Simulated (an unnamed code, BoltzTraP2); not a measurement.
**SrCl2: deformation potentials from strained cells**

Aim: how do the band edges of SrCl2 move and split under small strains? The cell was relaxed beforehand at this level; its volume lies 7.4 % under that of the starting entry.

Calculated with the unnamed code; DFT LDA, scalar-relativistic, plane waves, PAW.

## (1) Set-up

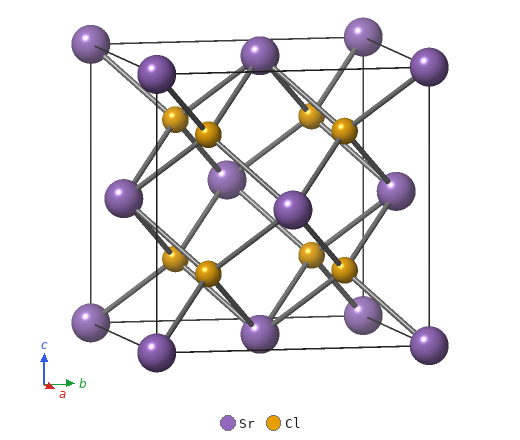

The starting structure, seen slightly off an axis (strontium purple, chlorine orange). This picture shows the conventional cell, with its axes. Some periodic images of atoms are drawn too.

## (2) Tight relaxation

The runs that follow take small differences, which need a base closer to rest than an ordinary relaxation gives.

input.yaml

```yaml
crystal:
  lattice:
    - [0.0, 3.3994186939, 3.3994186939]
    - [3.3994186939, 0.0, 3.3994186939]
    - [3.3994186939, 3.3994186939, 0.0]
  atoms:
    - { symbol: Sr, position: [0.0, 0.0, 0.0] }
    - { symbol: Cl, position: [0.25, 0.25, 0.25] }
    - { symbol: Cl, position: [0.75, 0.75, 0.75] }
kpoints:
  mp_grid: { grid: [6, 6, 6] }
hamiltonian:
  xc: lda
scf:
  occupations: { method: fixed }
output:
  forces: true
  stress: true
  eigenvalues: true
relax:
  adjacent_minimum: "off"
  f_tol: 0.001
  max_steps: 60
  cell: { stress_tol: 0.01 }
```

The run is started by

```console
$ dft run input.yaml --threads 2 --pin off --max-ram 5120MiB --backend cpu --events-out ev --progress --plain --runs-dir out
```

Numbers of over 12 decimals in the logs are rounded to 6 here.

What it wrote:

```text
Engine: dft, aarch64-unknown-linux-gnu
Pseudopotentials: kind: paw
Pseudopotential: Sr, paw, valence charge 10, recommended cutoff 420 eV (normal), Sr.paw
Pseudopotential: Cl, paw, valence charge 7, recommended cutoff 420 eV (normal), Cl.paw
Functional definition: SPW92
  exchange = slater_x
  correlation = pw_c
Crystal: 3 atoms, lattice volume = 78.568 Å³
Basis set: ecut = 420 eV, 1471 PW (Γ)
[...]
F+E_penalty+E_count = -5540.09453333 eV   max|allowed force component| = 1.899e-17 eV/Å   (the final SCF, on the basis selected at the relaxed cell)
  cell:  # Å, volume = 78.6200 Å³
    - [0, 3.400173, 3.400173]
    - [3.400173, 0, 3.400173]
    - [3.400173, 3.400173, 0]
  atoms:
    - { symbol: Sr, position: [0, 0, 0] }
    - { symbol: Cl, position: [0.250000, 0.250000, 0.250000] }
    - { symbol: Cl, position: [0.75, 0.75, 0.75] }
[key lines of the parts left out:]
SCF converged after 4 iterations
Free energy (F): -5540.094533 eV
Fermi energy:    3.621742 eV
P = ⅓ Tr σ = -0.0037 GPa (-0.037 kbar)
```

Elapsed: 4.1 s, on 2 threads of Arm Neoverse N1, shared host; peak memory 0.3 GiB.

Little changed from the start: no atom moved by 0.005 Å and no cell edge by 0.1 %.

Numbers from this step:

| Quantity | Value |
| --- | --- |
| free energy | -5540.0945 eV |
| pressure | -0.003666 GPa |
| energy per atom | -1846.6982 eV |
| volume per atom | 26.21 Å³ |
| VBM k | 0, -0.5, -0.5 |
| CBM k | 0, -0.5, -0.5 |
| gap on the ground-state mesh | 5.101 eV |
| direct gap on the ground-state mesh | 5.101 eV |

## (3) Curvature at the band edges

Central differences along 13 directions give the curvature at each extremum. Two step lengths are used, which the caption names.

input.yaml

```yaml
crystal:
  lattice:
    - [0.0, 3.4001734413, 3.4001734413]
    - [3.4001734413, 0.0, 3.4001734413]
    - [3.4001734413, 3.4001734413, 0.0]
  atoms:
    - { symbol: Sr, position: [0.0, 0.0, 0.0] }
    - { symbol: Cl, position: [0.25, 0.25, 0.25] }
    - { symbol: Cl, position: [0.75, 0.75, 0.75] }
kpoints:
  mp_grid: { grid: [6, 6, 6] }
hamiltonian:
  xc: lda
scf:
  occupations: { method: gaussian, width: 0.01 }
  n_extra_bands: 9
output:
  eigenvalues: true
  eigenstates:
    kpoints:
      - [0.0, -0.5, -0.5]
      - [0.0, -0.495670765, -0.495670765]
      - [0.004329235, -0.5, -0.495670765]
      - [0.004329235, -0.495670765, -0.5]
      - [0.003061232, -0.496938768, -0.493877537]
      - [-0.003061232, -0.496938768, -0.5]
      - [0.003061232, -0.493877537, -0.496938768]
      - [-0.003061232, -0.5, -0.496938768]
      [... 151 more points cut here ...]
checkpoint:
  read: start.run
  write: ck
  compress: false
  write_wavefunctions: false
  write_every: 100000
```

What it wrote:

```text
[...]
Crystal: 3 atoms, lattice volume = 78.620 Å³
Basis set: ecut = 420 eV, 1471 PW (Γ)
Bands: 21, of which v1, the nominal top of the filled ones, is band 12 counted from 1 (11 counted from 0)
Symmetry: 48 space group operations
[...]
k-points: 16 of 216
[...]
--- Band table (eV; the first three rows and the last of 16) ---
  k-point 0: bands = [... 8 lower, 1.1556, 3.2457, 3.2457, 3.2457, 8.7952, 9.3991, 9.3991, 12.3780, ... 5 higher]
  k-point 1: bands = [... 8 lower, 1.3848, 2.8788, 3.0673, 3.0673, 9.4340, 9.6564, 9.6564, 11.4742, ... 5 higher]
  k-point 2: bands = [... 8 lower, 1.8168, 2.2728, 2.6901, 2.6901, 10.0350, 10.0350, 10.2509, 11.6829, ... 5 higher]
  k-point 15: bands = [... 8 lower, 1.8631, 2.6644, 3.2143, 3.5385, 9.2473, 10.7031, 10.7496, 11.0323, ... 5 higher]
[key lines of the parts left out:]
SCF converged after 2 iterations
Free energy (F): -5540.094533 eV
Fermi energy:    6.172216 eV
```

It took 9.9 s on 2 threads; peak memory 0.36 GiB; 19 s of CPU time.

This step gave:

| Item | Value |
| --- | --- |
| gap | 5.101 eV |
| least direct gap at the extrema | 5.101 eV |

Principal masses from central differences at 0.008 and 0.03 1/Å; none where several bands meet, where no mass tensor could be fitted or where the gap at the point is too small for a parabola. Band extrema:

```
      band  point  k1    k2    k3  valleys in the zone  degeneracy  E - E_VBM (eV)  direct gap there (eV)  m1 (m_e)  m2 (m_e)  m3 (m_e)  DOS mass of one valley (m_e)  conductivity mass (m_e)  non-parabolicity (1/eV)
conduction      X   0  -0.5  -0.5                    3           1           5.101                  5.101     0.594     0.594     0.916                         0.686                    0.673                        -
conduction      Γ   0     0     0                    1           1           5.173                   5.55     0.363     0.363     0.363                         0.363                    0.363                        -
   valence      X   0  -0.5  -0.5                    3           1               0                  5.101     0.382      3.47      3.47                          1.66                     0.94                        -
```

The refined gap is 5.101 eV, within a few meV of the value on the ground-state mesh.

## (4) Strained cell: uniform, +0.5 %

Uniform scaling of the cell gives the volume potentials and the stiffness against it.

The cell differs from the one that the last finished run ended in (a 4.809 → 4.833 Å, b 4.809 → 4.833 Å, c 4.809 → 4.833 Å).

input.yaml

```yaml
crystal:
  lattice:
    - [0.0, 3.4171743085, 3.4171743085]
    - [3.4171743085, 0.0, 3.4171743085]
    - [3.4171743085, 3.4171743085, 0.0]
  atoms:
    - { symbol: Sr, position: [0.0, 0.0, 0.0] }
    - { symbol: Cl, position: [0.25, 0.25, 0.25] }
    - { symbol: Cl, position: [0.75, 0.75, 0.75] }
kpoints:
  mp_grid: { grid: [6, 6, 6] }
hamiltonian:
  xc: lda
scf:
  occupations: { method: gaussian, width: 0.01 }
  n_extra_bands: 6
output:
  forces: true
  stress: true
  eigenvalues: true
  eigenstates:
    kpoints:
      - [0.0, 0.5, 0.5]
      - [0.5, 0.0, 0.5]
      - [0.5, 0.5, 0.0]
      - [0.0, 0.0, 0.0]
      - [0.0, 0.5, 0.5]
      - [0.5, 0.0, 0.5]
      - [0.5, 0.5, 0.0]
  write_potential: true
  volumetric_format: npy
```

What it wrote:

```text
[...]
Crystal: 3 atoms, lattice volume = 79.805 Å³
Basis set: ecut = 420 eV, 1471 PW (Γ)
Bands: 18, of which v1, the nominal top of the filled ones, is band 12 counted from 1 (11 counted from 0)
Symmetry: 48 space group operations
[...]
k-points: 16 of 216
[...]
k-point 0: bands = [... 8 lower, 1.0582, 3.0969, 3.0969, 3.0969, 8.5823, 9.2580, 9.2580, 12.1998, ... 2 higher]
  k-point 1: bands = [... 8 lower, 1.2790, 2.7364, 2.9232, 2.9232, 9.2171, 9.5061, 9.5061, 11.2949, ... 2 higher]
  k-point 2: bands = [... 8 lower, 1.6952, 2.1424, 2.5534, 2.5534, 9.8740, 9.8740, 10.0692, 11.4525, ... 2 higher]
  k-point 15: bands = [... 8 lower, 1.7396, 2.5302, 3.0708, 3.3859, 9.0965, 10.5109, 10.5725, 10.8383, ... 2 higher]
[key lines of the parts left out:]
SCF converged after 6 iterations
Free energy (F): -5540.092115 eV
Fermi energy:    6.023706 eV
P = ⅓ Tr σ = -0.6413 GPa (-6.413 kbar)
```

The job ended after 2.2 s (2 threads; peak memory 0.3 GiB; 4.1 s of CPU time).

From the run's Fermi level; bands 1 to 12 are filled. Levels at the listed points:

```
 k1   k2   k3  band 10 (eV)  band 11 (eV)  band 12 (eV)  band 13 (eV)  band 14 (eV)  band 15 (eV)
  0  0.5  0.5         -3.02         -3.02        -2.557         2.557          4.43         4.976
0.5    0  0.5         -3.02         -3.02        -2.557         2.557          4.43         4.976
0.5  0.5    0         -3.02         -3.02        -2.557         2.557          4.43         4.976
  0    0    0        -2.927        -2.927        -2.927         2.559         3.234         3.234
  0  0.5  0.5         -3.02         -3.02        -2.557         2.557          4.43         4.976
0.5    0  0.5         -3.02         -3.02        -2.557         2.557          4.43         4.976
0.5  0.5    0         -3.02         -3.02        -2.557         2.557          4.43         4.976
```

The pressure is -0.64 GPa.

The run ends at a pressure of -0.64 GPa.

## (5) Strained cell: uniform, -0.5 %

The opposite sign, so that central differences cancel the even orders.

The cell differs from the one that the last finished run ended in (a 4.833 → 4.785 Å, b 4.833 → 4.785 Å, c 4.833 → 4.785 Å).

input.yaml, as its differences from that of step 4:

```diff
@@ -2,5 +2,5 @@
   lattice:
-    - [0.0, 3.4171743085, 3.4171743085]
-    - [3.4171743085, 0.0, 3.4171743085]
-    - [3.4171743085, 3.4171743085, 0.0]
+    - [0.0, 3.3831725741, 3.3831725741]
+    - [3.3831725741, 0.0, 3.3831725741]
+    - [3.3831725741, 3.3831725741, 0.0]
   atoms:
```

What it wrote:

```text
[...]
Crystal: 3 atoms, lattice volume = 77.447 Å³
Basis set: ecut = 420 eV, 1459 PW (Γ)
Bands: 18, of which v1, the nominal top of the filled ones, is band 12 counted from 1 (11 counted from 0)
Symmetry: 48 space group operations
[...]
k-points: 16 of 216
[...]
k-point 0: bands = [... 8 lower, 1.2550, 3.3980, 3.3980, 3.3980, 9.0124, 9.5420, 9.5420, 12.5597, ... 2 higher]
  k-point 1: bands = [... 8 lower, 1.4930, 3.0247, 3.2148, 3.2148, 9.6547, 9.8089, 9.8089, 11.6568, ... 2 higher]
  k-point 2: bands = [... 8 lower, 1.9414, 2.4064, 2.8301, 2.8301, 10.1985, 10.1985, 10.4339, 11.9189, ... 2 higher]
  k-point 15: bands = [... 8 lower, 1.9897, 2.8018, 3.3610, 3.6947, 9.4007, 10.8986, 10.9294, 11.2294, ... 2 higher]
[key lines of the parts left out:]
SCF converged after 6 iterations
Free energy (F): -5540.092081 eV
Fermi energy:    6.323763 eV
P = ⅓ Tr σ = 0.6823 GPa (6.823 kbar)
```

It took 2.1 s on 2 threads; peak memory 0.29 GiB.

From the run's Fermi level; bands 1 to 12 are filled. Levels at the listed points:

```
 k1   k2   k3  band 10 (eV)  band 11 (eV)  band 12 (eV)  band 13 (eV)  band 14 (eV)  band 15 (eV)
  0  0.5  0.5        -3.033        -3.033        -2.543         2.543         4.521         5.053
0.5    0  0.5        -3.033        -3.033        -2.543         2.543         4.521         5.053
0.5  0.5    0        -3.033        -3.033        -2.543         2.543         4.521         5.053
  0    0    0        -2.926        -2.926        -2.926         2.689         3.218         3.218
  0  0.5  0.5        -3.033        -3.033        -2.543         2.543         4.521         5.053
0.5    0  0.5        -3.033        -3.033        -2.543         2.543         4.521         5.053
0.5  0.5    0        -3.033        -3.033        -2.543         2.543         4.521         5.053
```

The pressure is 0.68 GPa.

The run ends at a pressure of 0.68 GPa.

## (6) Strained cell: along z, +0.5 %

A stretch along z lowers the symmetry: it can split degenerate edges and shift valleys on the z axis against those on x and y.

The cell differs from the one that the last finished run ended in (a 4.785 → 4.821 Å, b 4.785 → 4.821 Å, c 4.785 → 4.809 Å).

input.yaml, as its differences from that of step 5:

```diff
@@ -2,5 +2,5 @@
   lattice:
-    - [0.0, 3.3831725741, 3.3831725741]
-    - [3.3831725741, 0.0, 3.3831725741]
-    - [3.3831725741, 3.3831725741, 0.0]
+    - [0.0, 3.4001734413, 3.4171743085]
+    - [3.4001734413, 0.0, 3.4171743085]
+    - [3.4001734413, 3.4001734413, 0.0]
   atoms:
```

What it wrote:

```text
[...]
Crystal: 3 atoms, lattice volume = 79.013 Å³
Basis set: ecut = 420 eV, 1471 PW (Γ)
Bands: 18, of which v1, the nominal top of the filled ones, is band 12 counted from 1 (11 counted from 0)
Symmetry: 16 space group operations
[...]
k-points: 30 of 216
[...]
k-point 0: bands = [... 8 lower, 1.1344, 3.1683, 3.2098, 3.2098, 8.7227, 9.3344, 9.3707, 12.3015, ... 2 higher]
  k-point 1: bands = [... 8 lower, 1.3499, 2.8296, 3.0090, 3.0310, 9.3583, 9.5938, 9.6216, 11.4141, ... 2 higher]
  k-point 2: bands = [... 8 lower, 1.7761, 2.2289, 2.6382, 2.6509, 9.9761, 9.9845, 10.1919, 11.6056, ... 2 higher]
  k-point 29: bands = [... 8 lower, 1.4770, 3.1067, 3.1067, 3.5481, 8.6746, 10.5547, 11.1261, 11.6090, ... 2 higher]
[key lines of the parts left out:]
SCF converged after 6 iterations
Free energy (F): -5540.094027 eV
Fermi energy:    6.127829 eV
P = ⅓ Tr σ = -0.2207 GPa (-2.207 kbar)
```

Run time: 3.6 s. Hardware: 2 threads; peak memory 0.33 GiB.

From the run's Fermi level; bands 1 to 12 are filled. Levels at the listed points:

```
 k1   k2   k3  band 10 (eV)  band 11 (eV)  band 12 (eV)  band 13 (eV)  band 14 (eV)  band 15 (eV)
  0  0.5  0.5        -3.058         -3.01        -2.547         2.547         4.469         4.996
0.5    0  0.5        -3.058         -3.01        -2.547         2.547         4.469         4.996
0.5  0.5    0        -3.021        -3.021         -2.58         2.547         4.427         4.998
  0    0    0        -2.959        -2.918        -2.918         2.595         3.207         3.243
  0  0.5  0.5        -3.058         -3.01        -2.547         2.547         4.469         4.996
0.5    0  0.5        -3.058         -3.01        -2.547         2.547         4.469         4.996
0.5  0.5    0        -3.021        -3.021         -2.58         2.547         4.427         4.998
```

At this level the gap is 5.09 eV on the k-mesh of the self-consistent run, which can miss the band edges.

## (7) Strained cell: along z, -0.5 %

The opposite sign, so that central differences cancel the even orders.

The cell differs from the one that the last finished run ended in (a 4.821 → 4.797 Å, b 4.821 → 4.797 Å, γ 59.8 → 60.2°).

input.yaml, as its differences from that of step 6:

```diff
@@ -2,4 +2,4 @@
   lattice:
-    - [0.0, 3.4001734413, 3.4171743085]
-    - [3.4001734413, 0.0, 3.4171743085]
+    - [0.0, 3.4001734413, 3.3831725741]
+    - [3.4001734413, 0.0, 3.3831725741]
     - [3.4001734413, 3.4001734413, 0.0]
```

What it wrote:

```text
[...]
Crystal: 3 atoms, lattice volume = 78.227 Å³
Basis set: ecut = 420 eV, 1471 PW (Γ)
Bands: 18, of which v1, the nominal top of the filled ones, is band 12 counted from 1 (11 counted from 0)
Symmetry: 16 space group operations
[...]
k-points: 30 of 216
[...]
k-point 0: bands = [... 8 lower, 1.1945, 3.2822, 3.2822, 3.3246, 8.8660, 9.4275, 9.4670, 12.4296, ... 2 higher]
  k-point 1: bands = [... 8 lower, 1.4212, 2.9258, 3.1043, 3.1298, 9.5039, 9.6913, 9.7263, 11.5348, ... 2 higher]
  k-point 2: bands = [... 8 lower, 1.8582, 2.3169, 2.7301, 2.7435, 10.0857, 10.0912, 10.3134, 11.7610, ... 2 higher]
  k-point 29: bands = [... 8 lower, 1.5584, 3.1850, 3.1850, 3.6970, 8.7713, 10.7416, 11.2478, 11.7844, ... 2 higher]
[key lines of the parts left out:]
SCF converged after 6 iterations
Free energy (F): -5540.094035 eV
Fermi energy:    6.233607 eV
P = ⅓ Tr σ = 0.2202 GPa (2.202 kbar)
```

The job ended after 3.4 s (2 threads; peak memory 0.33 GiB; 6.5 s of CPU time).

From the run's Fermi level; bands 1 to 12 are filled. Levels at the listed points:

```
 k1   k2   k3  band 10 (eV)  band 11 (eV)  band 12 (eV)  band 13 (eV)  band 14 (eV)  band 15 (eV)
  0  0.5  0.5         -3.06        -3.011         -2.57         2.537         4.465         5.017
0.5    0  0.5         -3.06        -3.011         -2.57         2.537         4.465         5.017
0.5  0.5    0        -3.049        -3.049        -2.537         2.538         4.508         5.014
  0    0    0        -2.951        -2.951        -2.909         2.632         3.194         3.233
  0  0.5  0.5         -3.06        -3.011         -2.57         2.537         4.465         5.017
0.5    0  0.5         -3.06        -3.011         -2.57         2.537         4.465         5.017
0.5  0.5    0        -3.049        -3.049        -2.537         2.538         4.508         5.014
```

The run ends at a pressure of 0.22 GPa.

## (8) Strained cell: shear along [111], +0.5 %

A shear along [111] gives the trigonal potential and C44. The ions follow it, since the sublattices can shift against each other.

The cell differs from the one that the last finished run ended in (a 4.797 → 4.833 Å, b 4.797 → 4.833 Å, c 4.809 → 4.833 Å, α 59.9 → 59.3°, β 59.9 → 59.3°, γ 60.2 → 59.3°).

input.yaml, the sections that differ from step 7:

```yaml
crystal:
  lattice:
    - [0.0340017344, 3.4171743085, 3.4171743085]
    - [3.4171743085, 0.0340017344, 3.4171743085]
    - [3.4171743085, 3.4171743085, 0.0340017344]
  atoms:
    - { symbol: Sr, position: [0.0, 0.0, 0.0] }
    - { symbol: Cl, position: [0.25, 0.25, 0.25] }
    - { symbol: Cl, position: [0.75, 0.75, 0.75] }
relax:
  adjacent_minimum: "off"
  f_tol: 0.002
  max_steps: 30
# kpoints, hamiltonian, scf, output: as in step 7
```

What it wrote:

```text
[...]
k-point 31: bands = [... 8 lower, 1.9185, 2.1088, 2.4332, 2.4332, 10.1030, 10.1030, 11.1048, 11.1279, ... 2 higher]
--- Relaxed structure (3 steps of the walk, 3 accepted, 0 SCFs on fresh bases) ---
  F+E_penalty+E_count = -5540.09368601 eV   max|allowed force component| = 3.726e-5 eV/Å
  atoms:
    - { symbol: Sr, position: [0, 0, -1.0597690076892889e-19] }
    - { symbol: Cl, position: [0.249041, 0.249041, 0.249041] }
    - { symbol: Cl, position: [0.750959, 0.750959, 0.750959] }
[key lines of the parts left out:]
SCF converged after 4 iterations
Free energy (F): -5540.093686 eV
Fermi energy:    6.173136 eV
P = ⅓ Tr σ = 0.0019 GPa (0.019 kbar)
```

Elapsed: 8 s, on 2 threads; peak memory 0.34 GiB; 15 s of CPU time.

From the run's Fermi level; bands 1 to 12 are filled. Levels at the listed points:

```
 k1   k2   k3  band 10 (eV)  band 11 (eV)  band 12 (eV)  band 13 (eV)  band 14 (eV)  band 15 (eV)
  0  0.5  0.5        -3.045         -3.01        -2.551         2.551         4.471         5.016
0.5    0  0.5        -3.045         -3.01        -2.551         2.551         4.471         5.016
0.5  0.5    0        -3.045         -3.01        -2.551         2.551         4.471         5.016
  0    0    0        -2.935        -2.935        -2.911         2.623         3.227         3.227
  0  0.5  0.5        -3.045         -3.01        -2.551         2.551         4.471         5.016
0.5    0  0.5        -3.045         -3.01        -2.551         2.551         4.471         5.016
0.5  0.5    0        -3.045         -3.01        -2.551         2.551         4.471         5.016
```

The relaxation ends 0.2 meV an atom lower, with a largest force component of 3.7e-5 eV/Å.

(Continued in part 2 of 2.)

[Launcher and loader lines and one remark on files are left out of these logs.]

[Logs are printed without paths, hosts, clocks, repeated set-up lines and the standing remarks that a program may print on its own settings, such as how far it seeks lower states.]

[Hosts, paths, dates, database ids (printed as entryN), source tags and the programs' standing remarks are cut or masked in the printed files.]
